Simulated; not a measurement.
Geometry relaxation, with input and output: HBr

The run: geometry relaxation of HBr. Method and program: RKS PBE0-D4/def2-TZVP.

Figures and captions count atoms from 1; the log counts them from 0 in places.

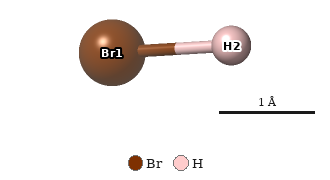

The structure as given in the input (ball-and-stick view, seen at a tilt; atoms are numbered from 1 in the order of the input). Bond lengths as drawn: Br–H 1.45 Å.

### Key numbers

| quantity | value |
| --- | --- |
| outcome | converged |
| total energy | −70054.5783 eV |
| mean-field energy | −70054.5728 eV |
| dispersion energy | −0.0055 eV |
| SCF solution under orbital rotations | stable |
| largest force (length of the vector) at the end | 0.002 eV/Å |
| dipole moment | 0.95 D |
| hardware | 8 threads of Intel Xeon, 31 GiB of memory available, shared host |
| peak memory | 0.52 GiB |

### The input
```yaml
crystal:
  periodic: [false, false, false]
  atoms:
    - {symbol: Br, position_ang: [2.292639, -0.975454, -1.569499]}
    - {symbol: H, position_ang: [1.087190, -0.768194, -0.799754]}
basis:
  gaussian: {orbitals: def2-TZVP}
hamiltonian: {xc: pbe0, dispersion: d4}
relax: {f_tol: 0.005, max_steps: 200}
```

Command:
```bash
dft run in.yaml --threads 8 --pin off --events-out ev --progress --plain --max-ram 19148MiB
```

### Output
```
Functional definition: PBE0
  name "PBE0"
  cite "Adamo & Barone, J. Chem. Phys. 110, 6158 (1999) doi:10.1063/1.478522"
  cite "Perdew, Burke & Ernzerhof, Phys. Rev. Lett. 77, 3865 (1996) doi:10.1103/PhysRevLett.77.3865"
  parent pbe
  parameter a = 0.25
  parameter kappa = 0.804
  parameter beta = 0.06672455060314922
  exchange = (1 - a)*pbe_x(kappa = kappa, mu = beta*pi^2/3) + a*exact_x
  correlation = pbe_c(beta = beta)
457 factors; their error is unknown
mean field evaluation 1: about -70054.0195 eV, gradient 6.5e0 eV
mean field evaluation 2: about -70054.0838 eV, gradient 3.7e0 eV
mean field evaluation 4: about -70054.1250 eV, gradient 6.8e-2 eV
mean field evaluation 8: about -70054.5652 eV, gradient 1.6e-3 eV
mean field -70054.56518498 eV, -2574.4577858582 hartree, gradient 5.6e-5 eV, S^2 0.000000; 0 other end points of the search recorded, 0 dependent functions left out
the calculation of the forces begins
reference -70054.56520228 eV, -2574.4577864939 hartree; 18, 18 occupied and 36, 36 virtual orbitals, 457 factors
relax step   1: F+E_penalty+E_count = -70054.57071243 eV  Δ(F+E_penalty+E_count) = +0.000e0 eV  max|allowed force component| = 5.033e-1 eV/Å  Δτ_max = 0.0000 Å  (22 SCF iters, accepted)
these checks for a lower state are left out or cut short: starts, cluster_reference, orbital_swaps, neighbouring_geometries, increment
457 factors; their error is unknown
mean field evaluation 16: about -70054.5725 eV, gradient 4.1e-1 eV
mean field -70054.57260188 eV, -2574.4580584242 hartree, gradient 9.3e-6 eV, S^2 0.000000; 0 other end points of the search recorded, 0 dependent functions left out
the calculation of the forces begins
reference -70054.57261916 eV, -2574.4580590593 hartree; 18, 18 occupied and 36, 36 virtual orbitals, 457 factors
relax step   2: F+E_penalty+E_count = -70054.57812243 eV  Δ(F+E_penalty+E_count) = -7.410e-3 eV  max|allowed force component| = 8.005e-2 eV/Å  Δτ_max = 0.0105 Å  (28 SCF iters, accepted)
these checks for a lower state are left out or cut short: starts, cluster_reference, orbital_swaps, neighbouring_geometries, increment
457 factors; their error is unknown
mean field -70054.57278211 eV, -2574.4580650476 hartree, gradient 9.1e-6 eV, S^2 0.000000; 0 other end points of the search recorded, 0 dependent functions left out
the calculation of the forces begins
reference -70054.57279939 eV, -2574.4580656825 hartree; 18, 18 occupied and 36, 36 virtual orbitals, 457 factors
relax step   3: F+E_penalty+E_count = -70054.57830140 eV  Δ(F+E_penalty+E_count) = -1.790e-4 eV  max|allowed force component| = 1.639e-3 eV/Å  Δτ_max = 0.0019 Å  (29 SCF iters, accepted)
457 factors; their error is unknown
mean field evaluation 32: about -70054.5727 eV, gradient 4.1e-1 eV
```

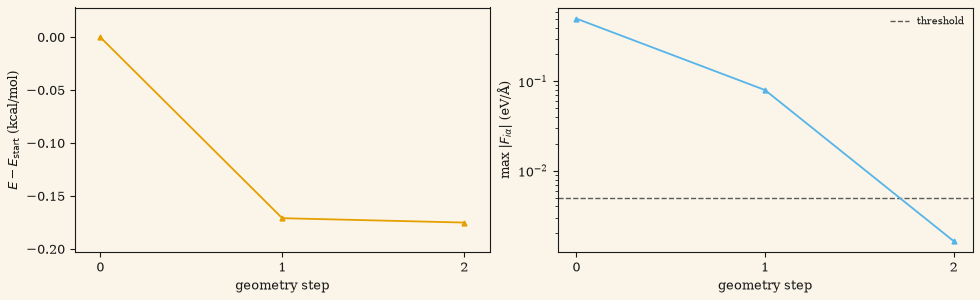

Progress of the relaxation, step by step (the first geometry is step 0 here and step 1 in the log). The energy falls by 0.18 kcal/mol in 2 geometry steps. Largest force component: 0.5 eV/Å at the start, 0.0016 eV/Å at the end. The largest moves after the best rigid fit, 0.012 Å, are those of Br1 and H2. Largest moves by element: H 0.012 Å, Br 0.012 Å. Among the contacts that change: Br1–H2 1.445 → 1.420 Å. (Atoms are counted from 1 in the order of the input.)

```
mean field -70054.57278211 eV, -2574.4580650476 hartree, gradient 9.1e-6 eV, S^2 0.000000; 1 other end points of the search recorded, 0 dependent functions left out
the calculation of the forces begins
reference -70054.57279939 eV, -2574.4580656825 hartree; 18, 18 occupied and 36, 36 virtual orbitals, 457 factors
Total energy: -70054.57831868 eV, -2574.4582685128 hartree
Atom 0 at     2.282331    -0.973682    -1.562917 Å, force     0.001639    -0.000282    -0.001047 eV/Å
Atom 1 at     1.097498    -0.769966    -0.806336 Å, force    -0.001639     0.000282     0.001047 eV/Å
Dipole moment:    -0.165430     0.028443     0.105636 e Å
```

### Trajectory as extended XYZ (Å, eV, eV/Å), 3 frames, from step=1 to step=3
```
2
Properties=species:S:1:pos:R:3:forces:R:3 step=1 energy=-70054.57071
Br    2.2926   -0.9755   -1.5695   -0.5033   0.0865   0.3214
H     1.0872   -0.7682   -0.7998    0.5033  -0.0865  -0.3214
2
Properties=species:S:1:pos:R:3:forces:R:3 step=2 energy=-70054.57812
Br    2.2839   -0.9740   -1.5639   -0.0801   0.0138   0.0511
H     1.0959   -0.7697   -0.8053    0.0801  -0.0138  -0.0511
2
Properties=species:S:1:pos:R:3:forces:R:3 step=3 energy=-70054.57830
Br    2.2823   -0.9737   -1.5629    0.0016  -0.0003  -0.0010
H     1.0975   -0.7700   -0.8063   -0.0016   0.0003   0.0010
```

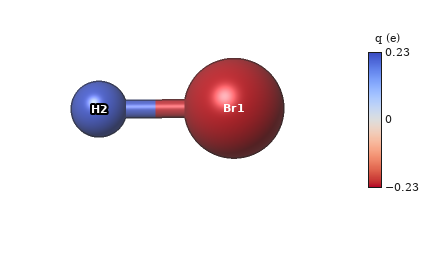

Mulliken charges, as the colour of each atom (ball-and-stick view, seen at an oblique angle; atoms are numbered from 1 in the order of the input; Mulliken charges depend strongly on the basis). By element: Br −0.22 and H +0.22 e.

Time and hardware: the PBE0-D4/def2-TZVP relaxation behind this (2 atoms in its input) needed 0.5 s (wall time) on 8 threads of Intel Xeon Platinum 8488C. The machine was shared with other jobs. The program was a development build.
